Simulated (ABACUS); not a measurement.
Se: band-structure run (part 1 of 2)

System: Se (P3₁21, 3 atoms in the cell).
Method: Kohn-Sham DFT of a periodic cell, PBE, PseudoDojo NC SR 0.5 PBE stringent, no spin polarisation (ABACUS 3.10.1).

The structure derives from an entry of the Crystallography Open Database. It belongs to a series of runs on one base structure; here: bands on the converged density.

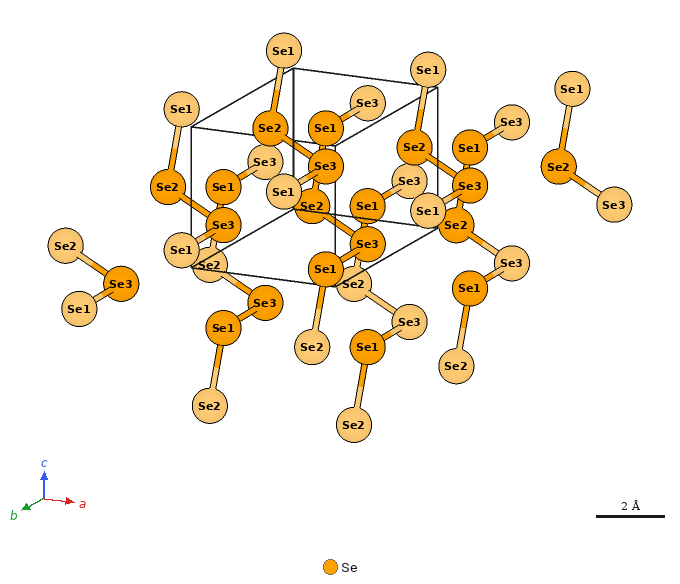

Figure 1. The structure as given in the input (ball-and-stick view of the cell of the calculation, repeated 2 × 2 × 1, seen at an oblique angle; neighbours outside the cell are drawn fainter; atoms are numbered from 1 in the order of the input).

Results in brief:

```csv
quantity,value
outcome,converged
space group (tolerance 0.01 Å),P3₁21 (152)
electrons treated,72
Fermi energy of the self-consistent step,8.579 eV
gap on the band path,1.03 eV
hardware,"4 threads of Intel Xeon @ 2.50GHz (Skylake/Cascade Lake), 16 GiB of memory available, shared host"
```

Notes:

Points of doubt noted for this run: home made orbitals.

Input:
```
INPUT_PARAMETERS
suffix              Se
calculation         nscf
basis_type          lcao
pseudo_dir          ./
orbital_dir         ./
symmetry            -1
dft_functional      pbe
ecutwfc             105.0
pseudo_rcut         10
nspin               1
nbands              50
ks_solver           genelpa
smearing_method     fd
smearing_sigma      0.00367493
scf_thr             1e-07
scf_nmax            100
mixing_type         broyden
mixing_beta         0.7
init_chg            file
out_band            1
```

File STRU:
```
ATOMIC_SPECIES
Se 78.9710 Se.upf

NUMERICAL_ORBITAL
Se_confined-atom_7au_4s4p3d1f.orb

LATTICE_CONSTANT
1.8897261246

LATTICE_VECTORS
4.3662000000 0.0000000000 0.0000000000
-2.1831000000 3.7812401180 0.0000000000
0.0000000000 0.0000000000 4.9536000000

ATOMIC_POSITIONS
Direct

Se
0.0
3
0.7746000000 0.7746000000 0.0000000000 1 1 1
0.0000000000 0.2254000000 0.6666666667 1 1 1
0.2254000000 0.0000000000 0.3333333333 1 1 1
```

File KPT:
```
K_POINTS
12
Line
0.00000000 0.00000000 0.00000000 10 // G
0.50000000 0.00000000 0.00000000 10 // M
0.33333333 0.33333333 0.00000000 10 // K
0.00000000 0.00000000 0.00000000 10 // G
0.00000000 0.00000000 0.50000000 10 // A
0.50000000 0.00000000 0.50000000 10 // L
0.33333333 0.33333333 0.50000000 10 // H
0.00000000 0.00000000 0.50000000 1 // A
0.50000000 0.00000000 0.50000000 10 // L
0.50000000 0.00000000 0.00000000 1 // M
0.33333333 0.33333333 0.00000000 10 // K
0.33333333 0.33333333 0.50000000 1 // H
```

Command:
```bash
OMP_NUM_THREADS=1 mpirun -np 4 abacus > log
```

Log:
```
ABACUS v3.10.1

               Atomic-orbital Based Ab-initio Computation at UStc

 ------------------------------------------------------------------------------------

 READING GENERAL INFORMATION
                           global_out_dir = OUT.Se/
                           global_in_card = INPUT
                               pseudo_dir = ./
                              orbital_dir = ./
                                    DSIZE = 4
                                    GSIZE = 1

 READING UNITCELL INFORMATION
                                    ntype = 1
                  lattice constant (Bohr) = 1.88973
              lattice constant (Angstrom) = 1

 READING ATOM TYPE 1
                               atom label = Se
                      L=0, number of zeta = 4
                      L=1, number of zeta = 4
                      L=2, number of zeta = 3
                      L=3, number of zeta = 1
             number of atom for this type = 3

                        TOTAL ATOM NUMBER = 3
DIRECT COORDINATES
    atom                   x                   y                   z     mag                  vx                  vy                  vz
taud_Se1            0.7746000000        0.7746000000        0.0000000000  0.0000        0.0000000000        0.0000000000        0.0000000000
taud_Se2            0.0000000000        0.2254000000        0.6666666667  0.0000        0.0000000000        0.0000000000        0.0000000000
taud_Se3            0.2254000000        0.0000000000        0.3333333333  0.0000        0.0000000000        0.0000000000        0.0000000000

                          Volume (Bohr^3) = 551.894
                             Volume (A^3) = 81.7821

 Lattice vectors: (Cartesian coordinate: in unit of a_0)
              +4.3662                  +0                  +0
              -2.1831            +3.78124                  +0
                   +0                  +0             +4.9536
 Reciprocal vectors: (Cartesian coordinate: in unit of 2 pi/a_0)
            +0.229032           +0.132232                  -0
                   -0           +0.264464                  -0
                   +0                  -0           +0.201873
 The esolver type has been set to : ksdft_lcao

                PAO radial cut off (Bohr) = 10

 Read in pseudopotential file is Se.upf
                     pseudopotential type = NC
          exchange-correlation functional = PBE
                 nonlocal core correction = 1
                        valence electrons = 24
                                     lmax = 2
                           number of zeta = 5
                     number of projectors = 6
                           L of projector = 0
                           L of projector = 0
                           L of projector = 1
                           L of projector = 1
                           L of projector = 2
                           L of projector = 2
     initial pseudo atomic orbital number = 39

 SETUP THE ELECTRONS NUMBER
            electron number of element Se = 24
      total electron number of element Se = 72
            AUTOSET number of electrons:  = 72
                           occupied bands = 36
                                   NLOCAL = 114
                                   NBANDS = 50
                                   NBANDS = 50
                                   NLOCAL = 114

%%%%%%%%%%%%%%%%%%%%%%%%%%%%%%%%%%%%%%%%%%%%%%%%%%%%%%%%%%%%%%%%%%%%%%%%%%%%%%%%%%%%%%%%%%%%%%%%%%%%%%%%%%
 Warning: the number of valence electrons in pseudopotential > 6 for Se: [Ar] 3d10 4s2 4p4
 Pseudopotentials with additional electrons can yield (more) accurate outcomes, but may be less efficient.
 If you're confident that your chosen pseudopotential is appropriate, you can safely ignore this warning.
%%%%%%%%%%%%%%%%%%%%%%%%%%%%%%%%%%%%%%%%%%%%%%%%%%%%%%%%%%%%%%%%%%%%%%%%%%%%%%%%%%%%%%%%%%%%%%%%%%%%%%%%%%

 SETUP THE PLANE WAVE BASIS
 energy cutoff for charge/potential (unit:Ry) = 420
            fft grid for charge/potential = [ 54, 54, 64 ]
                        fft grid division = [ 3, 3, 4 ]
        big fft grid for charge/potential = [ 18, 18, 16 ]
                                     nbxx = 1296
                                     nrxx = 46656

 SETUP PLANE WAVES FOR CHARGE/POTENTIAL
                    number of plane waves = 80197
                         number of sticks = 1969

 PARALLEL PW FOR CHARGE/POTENTIAL
     PROC   COLUMNS(POT)             PW
        1            492          20050
        2            493          20049
        3            491          20049
        4            493          20049
 --------------- sum -------------------
        4           1969          80197
                            number of |g| = 3337
                                  max |g| = 37.9851
                                  min |g| = 0.0699409

----------- Double Check Mixing Parameters Begin ------------
mixing_type: broyden
mixing_beta: 0.7
mixing_gg0: 1
mixing_gg0_min: 0.1
mixing_ndim: 8
----------- Double Check Mixing Parameters End ------------

 SETUP K-POINTS
                                    nspin = 1
                                   nkstot = 93
K-POINTS DIRECT COORDINATES
 KPOINTS    DIRECT_X    DIRECT_Y    DIRECT_Z  WEIGHT
       1  0.00000000  0.00000000  0.00000000  1.0000
       2  0.05000000  0.00000000  0.00000000  1.0000
       3  0.10000000  0.00000000  0.00000000  1.0000
       4  0.15000000  0.00000000  0.00000000  1.0000
       5  0.20000000  0.00000000  0.00000000  1.0000
       6  0.25000000  0.00000000  0.00000000  1.0000
       7  0.30000000  0.00000000  0.00000000  1.0000
       8  0.35000000  0.00000000  0.00000000  1.0000
       9  0.40000000  0.00000000  0.00000000  1.0000
      10  0.45000000  0.00000000  0.00000000  1.0000
      11  0.50000000  0.00000000  0.00000000  1.0000
      12  0.48333333  0.03333333  0.00000000  1.0000
      13  0.46666667  0.06666667  0.00000000  1.0000
      14  0.45000000  0.10000000  0.00000000  1.0000
      15  0.43333333  0.13333333  0.00000000  1.0000
      16  0.41666666  0.16666666  0.00000000  1.0000
      17  0.40000000  0.20000000  0.00000000  1.0000
      18  0.38333333  0.23333333  0.00000000  1.0000
      19  0.36666666  0.26666666  0.00000000  1.0000
      20  0.35000000  0.30000000  0.00000000  1.0000
      21  0.33333333  0.33333333  0.00000000  1.0000
      22  0.30000000  0.30000000  0.00000000  1.0000
      23  0.26666666  0.26666666  0.00000000  1.0000
      24  0.23333333  0.23333333  0.00000000  1.0000
      25  0.20000000  0.20000000  0.00000000  1.0000
      26  0.16666666  0.16666666  0.00000000  1.0000
      27  0.13333333  0.13333333  0.00000000  1.0000
      28  0.10000000  0.10000000  0.00000000  1.0000
      29  0.06666667  0.06666667  0.00000000  1.0000
      30  0.03333333  0.03333333  0.00000000  1.0000
[... 63 further k points ...]

           k-point number in this process = 93
       minimum distributed K point number = 93

[... K-POINTS CARTESIAN COORDINATES: 93 rows ...]

[... K-POINTS DIRECT COORDINATES: 93 rows ...]

 SETUP PLANE WAVES FOR WAVE FUNCTIONS
     energy cutoff for wavefunc (unit:Ry) = 105
              fft grid for wave functions = [ 54, 54, 64 ]
                    number of plane waves = 11967
                         number of sticks = 559

 PARALLEL PW FOR WAVE FUNCTIONS
     PROC   COLUMNS(POT)             PW
        1            139           2991
        2            140           2992
        3            140           2992
        4            140           2992
 --------------- sum -------------------
        4            559          11967

 SET NONLOCAL PSEUDOPOTENTIAL PROJECTORS
 max number of nonlocal projetors among all species is 6

 -------------------------------------------
 NONSELF-CONSISTENT
 -------------------------------------------

 SETUP SEARCHING RADIUS FOR PROGRAM TO SEARCH ADJACENT ATOMS
                  longest orb rcut (Bohr) = 7
   longest nonlocal projector rcut (Bohr) = 1.66
                     search radius (Bohr) = 17.3
              searching radius is (Bohr)) = 17.3
         searching radius unit is (Bohr)) = 1.89
                         PeriodicBoundary = 1
                        Radius(unit:lat0) = 9.17
                                   glayer = [ 4, 4, 3 ]
                             glayer_minus = [ 3, 3, 2 ]

Find the coordinate range of the input atom(unit:lat0).
                                  min_tau = [ -20.1, -11.3, -9.91 ]
                                  max_tau = [ 21.3, 14.3, 13.2 ]
                                BoxNumber = [ 7, 7, 5 ]

 SETUP EXTENDED REAL SPACE GRID FOR GRID INTEGRATION
                          real space grid = [ 54, 54, 64 ]
                 big cell numbers in grid = [ 18, 18, 16 ]
             meshcell numbers in big cell = [ 3, 3, 4 ]
                        extended fft grid = [ 18, 18, 12 ]
                dimension of extened grid = [ 55, 55, 41 ]
                            UnitCellTotal = 48
              Atom number in sub-FFT-grid = 3
    Local orbitals number in sub-FFT-grid = 114
                                ParaV.nnr = 100719
                                 init_chg = file
 try to read charge from file
 Read in the charge density: OUT.Se//Se-CHARGE-DENSITY.restart

 LCAO ALGORITHM --------------- ION=   1  ELEC=   1--------------------------------
[... levels at 93 k points of this process ...]

 Density error is 0.00000000000
----------------------------------------------------------
     Energy           Rydberg                 eV
----------------------------------------------------------
 E_KohnSham     -2029.5331794859     -27613.2155210645
 E_KS(sigma->0) -2029.5331793192     -27613.2155187966
 E_Harris       -2029.5331794859     -27613.2155210645
 E_band         -359.7315653636      -4894.3990394049
 E_one_elec     -1908.0714573436     -25960.6440110362
 E_Hartree      875.2820374335       11908.8230661447
 E_xc           -172.9310456578      -2352.8475820439
 E_Ewald        -823.8127135847      -11208.5469895933
 E_entropy(-TS) -0.0000003334        -0.0000045358
 E_descf        0.0000000000         0.0000000000
 E_exx          0.0000000000         0.0000000000
 E_Fermi        0.6312707074         8.5888786011
----------------------------------------------------------

 charge density convergence is achieved
 final etot is -27613.215521 eV
 EFERMI = 8.5888786011 eV
```
